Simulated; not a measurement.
# Charge states of V_O(1) in ZrO₂

An O vacancy (V_O(1)) in ZrO₂ (Pca2₁), in a supercell of 144 atoms, by PBEsol. The number in brackets tells inequivalent sites apart, in the order of the run's input. Zero on the horizontal axis is the valence edge.

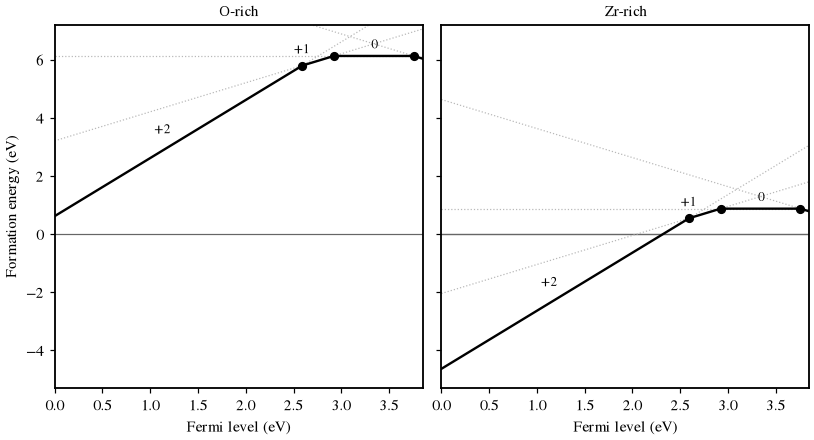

From the valence edge to the conduction edge the lowest charge state goes +2 → +1 → 0 → −1. The transition levels are ε(+2/+1) = 2.59 eV, ε(+1/0) = 2.92 eV and ε(0/−1) = 3.76 eV, counted from the valence edge. ε(0/−1) lies so close to a band edge that a cell of 144 atoms can't tell it from a shallow level. Going from O-rich to Zr-rich conditions lowers all formation energies by 5.26 eV and leaves the transition levels where they are. Dotted lines continue the other charge states. Under Zr-rich conditions the energy falls below zero for some positions of the Fermi level, where the crystal would take up the defect by itself. Each limit is set by that element alone; where another compound of these elements is stable, the true range is narrower. Charge states from +2 to −1 were run. Charged states carry corrections for the periodic images and the potential's zero, of up to 0.16 eV. The gap of 3.85 eV is that of PBEsol, which is as a rule too small; with a hybrid functional levels can move by an eV or more too. Whether ZrO₂ takes this structure at room conditions isn't tested here.

Values given without a source come from calculations.

Measured cost of this study's runs, whether or not they are used above, on shared hosts:

| run | level | formula | atoms | charge | k-mesh | cutoff | hardware | runs | wall time |
| --- | --- | --- | --- | --- | --- | --- | --- | --- | --- |
| cell relaxation | PBEsol | ZrO2 | 12 | 0 | 5×6×6 | 420 eV | 32 threads of Arm Neoverse V2 | 1 | 11 s |
| DFPT phonons | PBEsol | ZrO2 | 12 | 0 | 5×5×5 | 420 eV | 32 threads of Arm Neoverse V2 | 1 | 46 s |
| relaxation of atoms | PBEsol | ZrO2 | 144 | 0 | 1×1×1 | 420 eV | 1 × NVIDIA GB200 with 32 threads of Arm Neoverse V2 | 2 | 3.1 to 4.3 s each |
| SCF | PBEsol | ZrO2 | 12 | 0 | 5×6×6 | 420 eV | 32 threads of Arm Neoverse V2 | 1 | 1.3 s |
| SCF | PBEsol | ZrO2 | 144 | 0 | 1×1×1 | 420 eV | 1 × NVIDIA GB200 with 32 threads of Arm Neoverse V2 | 1 | 1.7 s |
| relaxation of atoms | PBEsol, spin-polarised | Zr48O95 | 143 | -1 | 1×1×1 | 420 eV | 1 × NVIDIA GB200 with 32 threads of Arm Neoverse V2 | 1 | 13 s |
| relaxation of atoms | PBEsol | Zr48O95 | 143 | 0 | 1×1×1 | 420 eV | 1 × NVIDIA GB200 with 32 threads of Arm Neoverse V2 | 1 | 7.5 s |
| relaxation of atoms | PBEsol, spin-polarised | Zr48O95 | 143 | +1 | 1×1×1 | 420 eV | 1 × NVIDIA GB200 with 32 threads of Arm Neoverse V2 | 1 | 8 s |
| relaxation of atoms | PBEsol | Zr48O95 | 143 | +2 | 1×1×1 | 420 eV | 1 × NVIDIA GB200 with 32 threads of Arm Neoverse V2 | 1 | 5.6 s |
| relaxation of atoms and bands | PBEsol | ZrO2 | 24 | 0 | 2×1×3 | 420 eV | 32 threads of Arm Neoverse V2 | 1 | 41 s |
| place-levels (post-processing) | PBEsol | Zr48O95 | 143 | 0 | – | – | 32 threads of Arm Neoverse V2 | 1 | 0.22 s |

Each time is that of one step. Some steps read the files of earlier runs, which need not all be listed here.
